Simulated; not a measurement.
Geometry relaxation, with input and output: EuCo$_{2}$P$_{2}$ (part 1 of 2)

System: EuCo$_{2}$P$_{2}$ (I4mm, 10 atoms in the cell).
Method: DFT PBE, scalar-relativistic, plane waves, PAW, spin-polarised.

The structure derives from a Materials Project entry. Figures and captions count atoms from 1; the log counts them from 0 in places.

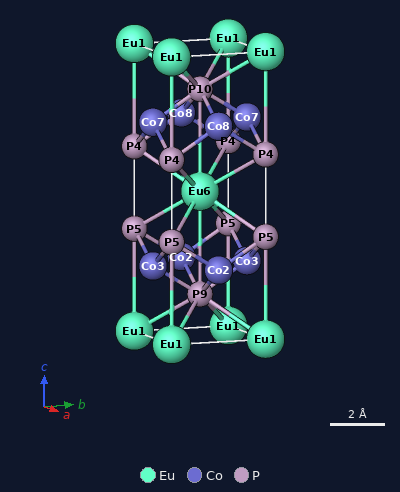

**Figure 1.** The input geometry (ball-and-stick view of the cell of the calculation, seen slightly off an axis; atoms are numbered from 1 in the order of the input).

## Input file
```yaml
crystal:
  lattice:
    - [3.7815135722, 0.0, 0.0]
    - [0.0, 3.7815135722, 0.0]
    - [0.0, 0.0, 10.869911143]
  atoms:
    - { symbol: Eu, position: [0.0, 0.0, 0.0004995349], spin: 7.32 }
    - { symbol: Co, position: [0.0, 0.5, 0.249990006], spin: 0.37 }
    - { symbol: Co, position: [0.5, 0.0, 0.249990006], spin: 0.37 }
    - { symbol: P, position: [0.0, 0.0, 0.6430035677] }
    - { symbol: P, position: [0.0, 0.0, 0.3565169366] }
    - { symbol: Eu, position: [0.5, 0.5, 0.5005004139], spin: -7.32 }
    - { symbol: Co, position: [0.5, 1.0, 0.7499898923], spin: -0.37 }
    - { symbol: Co, position: [1.0, 0.5, 0.7499898923], spin: -0.37 }
    - { symbol: P, position: [0.5, 0.5, 1.1430032881] }
    - { symbol: P, position: [0.5, 0.5, 0.8565164622] }
basis:
  ecutwfc: 420
  ecutrho_ratio: 4
kpoints:
  mp_grid: { grid: [10, 10, 4] }
hamiltonian:
  xc: pbe
  pseudopotentials: { kind: paw, frozen_core: stored }
scf:
  occupations: { method: gaussian, width: 0.05 }
output:
  forces: true
  stress: true
  eigenvalues: true
  populations: true
  efg:
    contact_densities: true
    quadrupole_moments_barn: { Co: 0.42, Eu: 0.903 }
magnetization:
  spin_polarized: true
relax:
  f_tol: 0.01
  max_steps: 40
```

Machine: 2 threads of Intel Xeon @ 2.50GHz (Skylake/Cascade Lake), 189 GiB of memory available, shared host.

Launch command:
```bash
dft run input.yaml --threads 2 --pin off --max-ram 5120MiB --backend cpu --events-out ev --progress --plain --runs-dir out
```

## The program's output
```
Warning: where an SCF of this run starts from atoms to list the orders of its open shells, Eu (site 0, from 0) starts with 6.32 μB on its 4f shell and 0.68 μB on its 5d shell, in the place of the 7.32 μB that the deck gives it: its open shells can hold no more by Hund's first rule. To start from spheres of the given moment, type scf.initial_density.shell_occupations: []
Warning: where an SCF of this run starts from atoms to list the orders of its open shells, Eu (site 5, from 0) starts with -6.32 μB on its 4f shell and -0.68 μB on its 5d shell, in the place of the -7.32 μB that the deck gives it: its open shells can hold no more by Hund's first rule. To start from spheres of the given moment, type scf.initial_density.shell_occupations: []
Warning: output.stress: scf.convergence.dr2_threshold = 1e-7 eV (the SCF's general default) is looser than the 1e-9 eV advised for a printed stress (1e-10 eV for each atom of the cell: 10). What an SCF threshold leaves in a stress goes as its square root, and in the free energy as the threshold itself, and one threshold admits the most on a small cell: of the crystals measured, under no hybrid functional and no lock of the moments, on runs that ended without the residual-converged pass, on stresses that held no estimate of that error, the worst erred by over 100 MPa in a component at 1e-7 eV an atom and by under 5 at 1e-10. Every solve of this run answers to scf.convergence.dr2_threshold, and the tensor of one is reported: a single SCF on the reported geometry and on this run's grids (its basis.xc_grid and basis.ecutrho_ratio typed), with scf.convergence.dr2_threshold at 1e-9 eV or tighter, prints it and tightens no other solve. Else set scf.convergence.dr2_threshold to 1e-9 eV or tighter. The threshold is an SCF's pass mark: one that does not reach it within its budget of iterations ends unconverged, or closes short of it on a stop that the run arms, and scf.convergence.dr2_threshold's page says what that costs each kind of run
Eu: projections on atomic orbitals take those of the free atom [Kr 4d10] 4f7 5s2 5p6 5d0 6s2, of charge +0.00 (hamiltonian.pseudopotentials.projection_atoms); the dataset's partial waves leave at most 1.0e-3 of an orbital's norm unspanned inside its sphere
Eu: output.efg is read without spin–orbit coupling, which moves field gradients at and beside such atoms by some per cent and up to a factor of two; PAW files take it under magnetization.noncollinear and magnetization.spin_orbit
Engine: dft, x86_64-unknown-linux-gnu
Pseudopotentials: kind: paw
Pseudopotential: Eu, paw, valence charge 17, recommended cutoff 420 eV (normal), Eu.paw
Pseudopotential: Co, paw, valence charge 17, recommended cutoff 420 eV (normal), Co.paw
Pseudopotential: P, paw, valence charge 5, recommended cutoff 420 eV (normal), P.paw
Functional definition: PBE
  parameter kappa = 0.804
  parameter beta = 0.06672455060314922
  exchange = pbe_x(kappa = kappa, mu = beta*pi^2/3)
  correlation = pbe_c(beta = beta)
Crystal: 10 atoms, lattice volume = 155.438 Å³
Basis set: ecut = 420 eV, 2981 PW (Γ), exchange–correlation on 54×54×150 points (8 copies of the dense FFT grid, shifted against one another)
Bands: 83, of which v1, the nominal top of the filled ones, is band 61 counted from 1 (60 counted from 0)
Symmetry: 8 space group operations
Space group: P4mm (ITA 99), of the structure as read, at distance tolerance 5.4e-5 Å
Magnetic group: BNS 99.170 (UNI 830), of the structure as read, at distance tolerance 5.4e-5 Å
k-points: 63 of 400 (time reversal used)
Non-local potential: Eu, projectors of the file, l = 0: 3, l = 1: 2, l = 2: 2, l = 3: 3
Non-local potential: Co, projectors of the file, l = 0: 3, l = 1: 2, l = 2: 3, l = 3: 1
Non-local potential: P, projectors of the file, l = 0: 2, l = 1: 2, l = 2: 2
PAW form: soft (Blöchl's): semilocal exchange-correlation on the pseudo side does not see the compensation charge
PAW one-centre angular grid: Eu, 590 points (default); XC on 64 Gauss nodes
PAW one-centre angular grid: Co, 590 points (default); XC on 64 Gauss nodes
PAW one-centre angular grid: P, 110 points (default); XC on 64 Gauss nodes
Initial density: superposition of atomic densities (chi_scale 0.1, normalization cell)
Starting moments: Σ|m| = 16.12 μB on 6 of 10 sites
Starting magnetic order: antiferromagnet; a translation exchanges its spin sublattices: spin-degenerate at every k-point
Initial wavefunctions: pseudopotential atomic-orbital guess
Functional: x = pbe(κ = 0.804, μ = 0.2195149727645171), c = pbe(β = 0.06672455060314922)
the translation (0.5, 0.5, 0.5) carries every atom to within crystal.symmetry.tolerance of an atom of its element with the starting moment reversed, but both spin channels are solved: the dense FFT box has an odd point count along it
iter 1 solved again at ethr=3.08e-3 eV; its pass at ethr=3.10e-3 eV (dr2=3.76e0 eV) is discarded
SCF iter   1: F=—  HF=-41063.166152 eV  |F-HF|=—  |Δ(HF+E_count)|=         —  Δρ=3.61e-2 (↑3.61e-2 ↓3.60e-2)  dr2=3.78e0  dr2_m=4.31e-1  M=-0.001 μB ∫|m|=14.985 μB  β_m=0.30  ethr=3.08e-3  ⟨swp⟩=2.2  Hψ=55548  notcnv=0
Mixer restart at iter 1: flushing history
preconditioner: auto → Kerker (q_TF=auto, 2.620 Å⁻¹)  [metal: Δε(μ)=0.000 eV  Ē_g=8.913 eV  σ=0.050 eV  W_gap=0.00  n_scr=56 (ndim 8)  ℏωp=27.6 eV  f_vac=0.000  D(μ)=15.16/eV (n_scr^D=210)]
spin=Collinear: Kerker preconditioning applied to the charge; magnetization (m = ρ↑ − ρ↓) channel mixes plain (no charge-response kernel on spin).
SCF iter   2: F=—  HF=-41062.673800 eV  |F-HF|=—  |Δ(HF+E_count)|=   4.92e-1  Δρ=1.97e-2 (↑1.97e-2 ↓1.97e-2)  dr2=2.37e0  dr2_m=2.54e-1  M=-0.000 μB ∫|m|=15.098 μB  β_m=0.32  ethr=3.08e-3  ⟨swp⟩=2.1  Hψ=16959  notcnv=0  defer=4
SCF iter   3: F=—  HF=-41065.422495 eV  |F-HF|=—  |Δ(HF+E_count)|=    2.75e0  Δρ=1.72e-2 (↑1.72e-2 ↓1.71e-2)  dr2=2.52e0  dr2_m=1.61e-1  M=-0.000 μB ∫|m|=15.156 μB  β_m=0.40  ethr=1.94e-3  ⟨swp⟩=2.0  Hψ=12881  notcnv=0  defer=1844
SCF iter   4: F=—  HF=-41068.558404 eV  |F-HF|=—  |Δ(HF+E_count)|=    3.14e0  Δρ=1.24e-2 (↑1.24e-2 ↓1.23e-2)  dr2=1.76e0  dr2_m=6.33e-2  M=-0.000 μB ∫|m|=15.305 μB  β_m=0.42  ethr=1.94e-3  ⟨swp⟩=2.1  Hψ=13894  notcnv=0  defer=1856
SCF iter   5: F=—  HF=-41069.582677 eV  |F-HF|=—  |Δ(HF+E_count)|=    1.02e0  Δρ=1.17e-2 (↑1.17e-2 ↓1.17e-2)  dr2=4.40e-1  dr2_m=9.40e-3  M=0.000 μB ∫|m|=15.504 μB  β_m=0.83  ethr=1.45e-3  ⟨swp⟩=2.9  Hψ=16731  notcnv=0  defer=1880
SCF iter   6: F=—  HF=-41069.572404 eV  |F-HF|=—  |Δ(HF+E_count)|=   1.03e-2  Δρ=8.84e-3 (↑8.84e-3 ↓8.80e-3)  dr2=2.73e-1  dr2_m=2.59e-2  M=-0.001 μB ∫|m|=15.657 μB  β_m=0.72  ethr=3.61e-4  ⟨swp⟩=2.1  Hψ=11781  notcnv=0  defer=1880
SCF iter   7: F=—  HF=-41069.589287 eV  |F-HF|=—  |Δ(HF+E_count)|=         —  Δρ=3.32e-3 (↑3.24e-3 ↓3.32e-3)  dr2=3.51e-2  dr2_m=9.09e-3  M=0.001 μB ∫|m|=15.624 μB  β_m=0.72  ethr=2.23e-4  ⟨swp⟩=2.3  Hψ=17518  notcnv=0  defer=1884
SCF iter   8: F=—  HF=-41069.595317 eV  |F-HF|=—  |Δ(HF+E_count)|=   6.03e-3  Δρ=1.80e-3 (↑1.80e-3 ↓1.74e-3)  dr2=1.18e-2  dr2_m=1.80e-3  M=-0.001 μB ∫|m|=15.620 μB  β_m=0.86  ethr=2.88e-5  ⟨swp⟩=2.0  Hψ=14684  notcnv=0  defer=1892
SCF iter   9: F=—  HF=-41069.603101 eV  |F-HF|=—  |Δ(HF+E_count)|=   7.78e-3  Δρ=1.15e-3 (↑5.41e-4 ↓1.15e-3)  dr2=3.99e-3  dr2_m=2.87e-4  M=0.006 μB ∫|m|=15.624 μB  β_m=0.83  ethr=9.70e-6  ⟨swp⟩=2.0  Hψ=17006  notcnv=0  defer=1892
SCF iter  10: F=—  HF=-41069.603380 eV  |F-HF|=—  |Δ(HF+E_count)|=   2.78e-4  Δρ=9.89e-4 (↑9.89e-4 ↓8.28e-4)  dr2=3.65e-3  dr2_m=8.36e-5  M=-0.010 μB ∫|m|=15.623 μB  β_m=0.63  ethr=3.27e-6  ⟨swp⟩=2.1  Hψ=18179  notcnv=0  defer=1905
SCF iter  11: F=—  HF=-41069.602972 eV  |F-HF|=—  |Δ(HF+E_count)|=   4.08e-4  Δρ=2.30e-4 (↑1.86e-4 ↓2.30e-4)  dr2=1.69e-4  dr2_m=2.86e-5  M=-0.000 μB ∫|m|=15.624 μB  β_m=0.81  ethr=2.99e-6  ⟨swp⟩=2.0  Hψ=13711  notcnv=0  defer=1906
SCF iter  12: F=—  HF=-41069.600866 eV  |F-HF|=—  |Δ(HF+E_count)|=   2.11e-3  Δρ=1.18e-4 (↑1.08e-4 ↓1.18e-4)  dr2=6.60e-5  dr2_m=2.07e-6  M=-0.001 μB ∫|m|=15.623 μB  β_m=0.91  ethr=1.39e-7  ⟨swp⟩=2.0  Hψ=16260  notcnv=0  defer=1897
SCF iter  13: F=—  HF=-41069.600867 eV  |F-HF|=—  |Δ(HF+E_count)|=   1.35e-6  Δρ=1.27e-4 (↑1.27e-4 ↓1.21e-4)  dr2=5.12e-5  dr2_m=7.14e-6  M=0.000 μB ∫|m|=15.622 μB  β_m=0.71  ethr=5.41e-8  ⟨swp⟩=2.0  Hψ=14653  notcnv=0  defer=1898
SCF iter  14: F=—  HF=-41069.600866 eV  |F-HF|=—  |Δ(HF+E_count)|=   1.50e-6  Δρ=5.88e-5 (↑5.88e-5 ↓5.48e-5)  dr2=9.73e-6  dr2_m=1.18e-6  M=-0.000 μB ∫|m|=15.621 μB  β_m=0.73  ethr=4.19e-8  ⟨swp⟩=2.1  Hψ=13336  notcnv=0  defer=1900
SCF iter  15: F=—  HF=-41069.600866 eV  |F-HF|=—  |Δ(HF+E_count)|=   1.78e-7  Δρ=1.27e-5 (↑1.27e-5 ↓5.14e-6)  dr2=5.43e-7  dr2_m=5.14e-8  M=-0.000 μB ∫|m|=15.621 μB  β_m=0.84  ethr=7.97e-9  ⟨swp⟩=2.0  Hψ=15820  notcnv=0  defer=1897
SCF iter  16: F=-41069.600864 eV  HF=-41069.600866 eV  |F-HF|=2.19e-6  |Δ(HF+E_count)|=   1.51e-7  Δρ=2.98e-5 (↑5.55e-6 ↓2.98e-5)  dr2=2.09e-6  dr2_m=3.00e-7  M=0.000 μB ∫|m|=15.621 μB  ethr=4.45e-10  ⟨swp⟩=12.3  Hψ=58279  notcnv=0
SCF 1 converged in 16 iterations: F = -41069.600864 eV  dr2 = 2.09e-6
  greatest PAW one-centre occupation: 1.000 electrons in one spin orbital (limit 2), on the Co atom at site 2 (counted from 0), in its partial waves of l = 1
relax step   1: F+E_penalty+E_count = -41069.60086370 eV  Δ(F+E_penalty+E_count) = +0.000e0 eV  max|allowed force component| = 4.892e-2 eV/Å  Δτ_max = 0.0000 Å  (16 SCF iters, dr2 threshold 2.50e-6 eV, accepted)
Initial density: handed on by an earlier stage of this run
Starting moments: Σ|m| = 16.12 μB on 6 of 10 sites; this step starts from the density that it was given
Initial wavefunctions: those handed on with the density
the translation (0.5, 0.5, 0.5) carries every atom to within crystal.symmetry.tolerance of an atom of its element with the starting moment reversed, but both spin channels are solved: the dense FFT box has an odd point count along it
iter 1 solved again at ethr=3.32e-8 eV; its pass at ethr=3.10e-3 eV (dr2=4.06e-5 eV) is discarded
SCF iter   1: F=—  HF=-41069.601111 eV  |F-HF|=—  |Δ(HF+E_count)|=         —  Δρ=2.55e-4 (↑2.51e-4 ↓2.55e-4)  dr2=4.50e-5  dr2_m=7.60e-5  M=0.000 μB ∫|m|=15.627 μB  β_m=0.65  ethr=3.32e-8  ⟨swp⟩=2.4  Hψ=29256  notcnv=0  defer=3
preconditioner: auto → Kerker (q_TF=auto, 2.620 Å⁻¹)  [metal: Δε(μ)=0.004 eV  Ē_g=8.777 eV  σ=0.050 eV  W_gap=0.04  n_scr=56 (ndim 8)  ℏωp=27.6 eV  f_vac=0.000  D(μ)=7.46/eV (n_scr^D=74)]
spin=Collinear: Kerker preconditioning applied to the charge; magnetization (m = ρ↑ − ρ↓) channel mixes plain (no charge-response kernel on spin).
SCF iter   2: F=—  HF=-41069.601115 eV  |F-HF|=—  |Δ(HF+E_count)|=   4.62e-6  Δρ=1.41e-4 (↑1.41e-4 ↓1.39e-4)  dr2=2.73e-5  dr2_m=1.77e-5  M=0.000 μB ∫|m|=15.628 μB  β_m=0.57  ethr=3.32e-8  ⟨swp⟩=2.0  Hψ=18166  notcnv=0  defer=3
SCF iter   3: F=—  HF=-41069.601138 eV  |F-HF|=—  |Δ(HF+E_count)|=   2.29e-5  Δρ=6.39e-5 (↑6.35e-5 ↓6.39e-5)  dr2=6.32e-6  dr2_m=5.03e-6  M=0.000 μB ∫|m|=15.628 μB  β_m=0.67  ethr=2.24e-8  ⟨swp⟩=2.0  Hψ=18155  notcnv=0  defer=3
SCF iter   4: F=—  HF=-41069.601144 eV  |F-HF|=—  |Δ(HF+E_count)|=   6.12e-6  Δρ=3.79e-5 (↑3.79e-5 ↓3.74e-5)  dr2=1.19e-5  dr2_m=3.69e-7  M=0.000 μB ∫|m|=15.629 μB  β_m=0.83  ethr=5.18e-9  ⟨swp⟩=2.0  Hψ=15907  notcnv=0  defer=3
SCF iter   5: F=—  HF=-41069.601145 eV  |F-HF|=—  |Δ(HF+E_count)|=   1.24e-6  Δρ=8.62e-6 (↑8.62e-6 ↓8.53e-6)  dr2=1.17e-6  dr2_m=7.61e-9  M=0.000 μB ∫|m|=15.629 μB  β_m=0.92  ethr=5.18e-9  ⟨swp⟩=2.0  Hψ=15034  notcnv=0  defer=2
SCF iter   6: F=—  HF=-41069.601145 eV  |F-HF|=—  |Δ(HF+E_count)|=   2.24e-8  Δρ=8.03e-6 (↑8.03e-6 ↓4.93e-6)  dr2=1.78e-7  dr2_m=2.54e-8  M=0.000 μB ∫|m|=15.629 μB  β_m=0.85  ethr=9.55e-10  ⟨swp⟩=2.4  Hψ=16574  notcnv=0  defer=2
SCF iter   7: F=—  HF=-41069.601145 eV  |F-HF|=—  |Δ(HF+E_count)|=   3.20e-8  Δρ=3.18e-6 (↑3.18e-6 ↓2.36e-6)  dr2=2.46e-8  dr2_m=4.62e-9  M=0.000 μB ∫|m|=15.629 μB  β_m=0.75  ethr=1.46e-10  ⟨swp⟩=2.0  Hψ=16211  notcnv=0  defer=2
SCF iter   8: F=—  HF=-41069.601145 eV  |F-HF|=—  |Δ(HF+E_count)|=   4.73e-9  Δρ=2.06e-6 (↑2.06e-6 ↓1.55e-6)  dr2=1.33e-8  dr2_m=2.21e-9  M=0.000 μB ∫|m|=15.629 μB  β_m=0.87  ethr=2.02e-11  ⟨swp⟩=2.0  Hψ=17925  notcnv=0  defer=2
SCF iter   9: F=—  HF=-41069.601145 eV  |F-HF|=—  |Δ(HF+E_count)|=   1.04e-8  Δρ=1.11e-6 (↑1.11e-6 ↓9.79e-7)  dr2=5.52e-9  dr2_m=3.74e-10  M=0.000 μB ∫|m|=15.629 μB  β_m=0.94  ethr=1.09e-11  ⟨swp⟩=2.0  Hψ=16134  notcnv=0  defer=2
SCF iter  10: F=-41069.601145 eV  HF=-41069.601145 eV  |F-HF|=7.70e-9  |Δ(HF+E_count)|=   1.58e-9  Δρ=1.23e-6 (↑1.22e-6 ↓1.23e-6)  dr2=6.94e-9  dr2_m=1.05e-9  M=0.000 μB ∫|m|=15.629 μB  ethr=4.52e-12  ⟨swp⟩=7.3  Hψ=41420  notcnv=0
SCF 2 converged in 10 iterations: F = -41069.601145 eV  dr2 = 6.94e-9
relax step   2: F+E_penalty+E_count = -41069.60114549 eV  Δ(F+E_penalty+E_count) = -2.818e-4 eV  max|allowed force component| = 2.214e-2 eV/Å  Δτ_max = 0.0021 Å  (10 SCF iters, dr2 threshold 1.50e-7 eV, accepted)
the translation (0.5, 0.5, 0.5) carries every atom to within crystal.symmetry.tolerance of an atom of its element with the starting moment reversed, but both spin channels are solved: the dense FFT box has an odd point count along it
SCF iter   1: F=—  HF=-41069.601195 eV  |F-HF|=—  |Δ(HF+E_count)|=         —  Δρ=2.15e-4 (↑2.12e-4 ↓2.15e-4)  dr2=3.01e-5  dr2_m=5.53e-5  M=-0.000 μB ∫|m|=15.634 μB  β_m=0.65  ethr=2.54e-7  ⟨swp⟩=2.3  Hψ=18234  notcnv=0  defer=2
preconditioner: auto → Kerker (q_TF=auto, 2.620 Å⁻¹)  [metal: Δε(μ)=0.006 eV  Ē_g=8.779 eV  σ=0.050 eV  W_gap=0.07  n_scr=56 (ndim 8)  ℏωp=27.6 eV  f_vac=0.000  D(μ)=7.49/eV (n_scr^D=74)]
spin=Collinear: Kerker preconditioning applied to the charge; magnetization (m = ρ↑ − ρ↓) channel mixes plain (no charge-response kernel on spin).
SCF iter   2: F=—  HF=-41069.601196 eV  |F-HF|=—  |Δ(HF+E_count)|=   7.71e-8  Δρ=1.19e-4 (↑1.16e-4 ↓1.19e-4)  dr2=1.82e-5  dr2_m=1.29e-5  M=-0.000 μB ∫|m|=15.635 μB  β_m=0.59  ethr=2.47e-8  ⟨swp⟩=2.0  Hψ=19266  notcnv=0  defer=2
SCF iter   3: F=—  HF=-41069.601212 eV  |F-HF|=—  |Δ(HF+E_count)|=   1.66e-5  Δρ=5.18e-5 (↑5.18e-5 ↓5.18e-5)  dr2=4.28e-6  dr2_m=3.25e-6  M=-0.000 μB ∫|m|=15.635 μB  β_m=0.67  ethr=1.49e-8  ⟨swp⟩=2.0  Hψ=17665  notcnv=0  defer=2
SCF iter   4: F=—  HF=-41069.601216 eV  |F-HF|=—  |Δ(HF+E_count)|=   3.54e-6  Δρ=3.07e-5 (↑3.07e-5 ↓3.02e-5)  dr2=8.16e-6  dr2_m=2.14e-7  M=-0.000 μB ∫|m|=15.636 μB  β_m=0.83  ethr=3.51e-9  ⟨swp⟩=2.0  Hψ=16229  notcnv=0  defer=2
SCF iter   5: F=—  HF=-41069.601217 eV  |F-HF|=—  |Δ(HF+E_count)|=   7.42e-7  Δρ=6.84e-6 (↑6.51e-6 ↓6.84e-6)  dr2=8.45e-7  dr2_m=5.39e-9  M=-0.000 μB ∫|m|=15.636 μB  β_m=0.92  ethr=3.51e-9  ⟨swp⟩=2.0  Hψ=15003  notcnv=0  defer=2
SCF iter   6: F=—  HF=-41069.601216 eV  |F-HF|=—  |Δ(HF+E_count)|=   4.13e-8  Δρ=6.80e-6 (↑6.80e-6 ↓6.00e-6)  dr2=1.46e-7  dr2_m=2.71e-8  M=-0.000 μB ∫|m|=15.636 μB  β_m=0.79  ethr=6.92e-10  ⟨swp⟩=2.6  Hψ=15243  notcnv=0  defer=2
SCF iter   7: F=—  HF=-41069.601216 eV  |F-HF|=—  |Δ(HF+E_count)|=   5.62e-9  Δρ=2.11e-6 (↑2.05e-6 ↓2.11e-6)  dr2=1.89e-8  dr2_m=1.56e-9  M=-0.000 μB ∫|m|=15.636 μB  β_m=0.75  ethr=1.20e-10  ⟨swp⟩=2.0  Hψ=16332  notcnv=0  defer=2
SCF iter   8: F=—  HF=-41069.601216 eV  |F-HF|=—  |Δ(HF+E_count)|=   5.78e-9  Δρ=1.77e-6 (↑1.77e-6 ↓1.61e-6)  dr2=1.11e-8  dr2_m=1.96e-9  M=-0.000 μB ∫|m|=15.636 μB  β_m=0.88  ethr=1.55e-11  ⟨swp⟩=2.0  Hψ=18188  notcnv=0  defer=2
SCF iter   9: F=—  HF=-41069.601216 eV  |F-HF|=—  |Δ(HF+E_count)|=   9.26e-9  Δρ=1.01e-6 (↑9.84e-7 ↓1.01e-6)  dr2=4.66e-9  dr2_m=3.56e-10  M=-0.000 μB ∫|m|=15.636 μB  β_m=0.91  ethr=9.08e-12  ⟨swp⟩=2.0  Hψ=16136  notcnv=0  defer=2
SCF iter  10: F=-41069.601216 eV  HF=-41069.601216 eV  |F-HF|=7.34e-9  |Δ(HF+E_count)|=   1.28e-9  Δρ=1.74e-6 (↑1.74e-6 ↓2.83e-7)  dr2=6.71e-9  dr2_m=1.04e-9  M=-0.000 μB ∫|m|=15.636 μB  ethr=3.82e-12  ⟨swp⟩=7.2  Hψ=41525  notcnv=0
SCF 3 converged in 10 iterations: F = -41069.601216 eV  dr2 = 6.71e-9
  greatest PAW one-centre occupation: 1.000 electrons in one spin orbital (limit 2), on the Co atom at site 7 (counted from 0), in its partial waves of l = 1
relax step   3: F+E_penalty+E_count = -41069.60121648 eV  Δ(F+E_penalty+E_count) = -7.100e-5 eV  max|allowed force component| = 1.917e-3 eV/Å  Δτ_max = 0.0018 Å  (10 SCF iters, accepted)
```

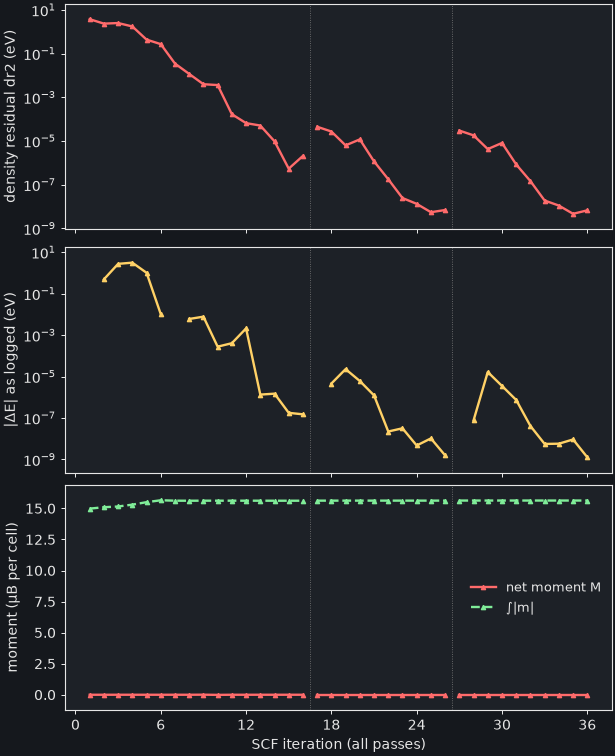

**Figure 2.** Convergence of the self-consistent field: density residual dr2, size of the energy change and magnetic moment against the SCF iteration. The dotted lines part the SCF passes of the relaxation: geometry steps, rejected trials and re-solves on a re-selected basis. The passes take 16, 10 and 10 iterations. The net moment stays at 0.0 μB per cell.

Run time: the PBE relaxation behind this (10 atoms in its input) needed 12 min of wall time on 2 threads of Intel Xeon at 2.5 GHz (Skylake/Cascade Lake). The machine was shared, and the program was a development build.
